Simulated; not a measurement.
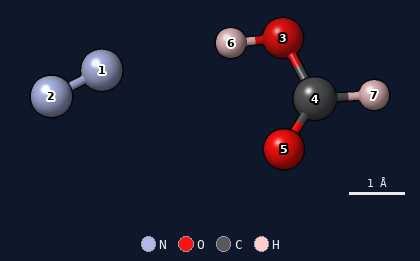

Figure 1. The structure (ball-and-stick view, seen at a tilt; atoms are numbered from 1 in the order of the input). Bond lengths as drawn: C–H 1.10 Å, C–O 1.20 to 1.33 Å, H–O 0.97 Å and N–N 1.09 Å.

## Single-point calculation, with input and output: CH2N2O2

CH2N2O2, computed with RKS r2SCAN-D4/def2-TZVPPD.

The geometry: rigid move from PBE0-D4/def2-TZVP.

### Input file
```yaml
crystal:
  periodic: [false, false, false]
  atoms:
    - {symbol: N, position_ang: [-0.528071, -0.321616, -2.174354]}
    - {symbol: N, position_ang: [-0.108523, -0.466551, -3.168311]}
    - {symbol: O, position_ang: [-0.803631, 0.175897, 1.213776]}
    - {symbol: C, position_ang: [0.468602, 0.237489, 1.604298]}
    - {symbol: O, position_ang: [1.418058, 0.135090, 0.884730]}
    - {symbol: H, position_ang: [-0.810490, 0.034940, 0.252904]}
    - {symbol: H, position_ang: [0.519428, 0.397011, 2.690929]}
basis:
  gaussian: {orbitals: "def2-TZVPPD.json"}
hamiltonian: {xc: r2scan, dispersion: d4}
```

Hardware: 4 threads of Intel Xeon, 31 GiB of memory available, shared host.

Launch command:
```bash
dft run in.yaml --threads 4 --pin off --events-out ev --progress --plain --max-ram 9574MiB
```

### Log
```
Functional definition: r2SCAN
  name "r2SCAN"
  cite "Furness, Kaplan, Ning, Perdew & Sun, J. Phys. Chem. Lett. 11, 8208 (2020) doi:10.1021/acs.jpclett.0c02405"
  cite "Furness, Kaplan, Ning, Perdew & Sun, J. Phys. Chem. Lett. 11, 9248 (2020) doi:10.1021/acs.jpclett.0c03077"
  parent r2scan
  parameter k0 = 0.174
  parameter k1 = 0.065
  parameter a1 = 4.9479
  exchange = r2scan_x(k0 = k0, k1 = k1, a1 = a1)
  correlation = r2scan_c
1018 factors; their error is unknown
mean field evaluation 1: about -8136.8932 eV, gradient 6.4e1 eV
mean field evaluation 2: about -8125.9939 eV, gradient 9.9e1 eV
mean field evaluation 4: about -8143.3942 eV, gradient 8.8e0 eV
mean field evaluation 8: about -8143.5200 eV, gradient 1.4e-1 eV
mean field evaluation 16: about -8143.5086 eV, gradient 5.9e-4 eV
mean field -8143.50859402 eV, -299.2684209620 hartree, gradient 6.6e-5 eV, S^2 0.000000; 0 other end points of the search recorded, 0 dependent functions left out
reference -8143.50861245 eV, -299.2684216393 hartree; 19, 19 occupied and 206, 206 virtual orbitals, 1018 factors
Total energy: -8143.52992084 eV, -299.2692047079 hartree
```

### Results in brief

- outcome: converged
- total energy: −8143.5299 eV
- mean-field energy: −8143.5086 eV
- dispersion energy: −0.0213 eV
- SCF solution under orbital rotations: stable
- wall time: 1.5 s (CPU time 5 s)
- peak memory: 0.44 GiB
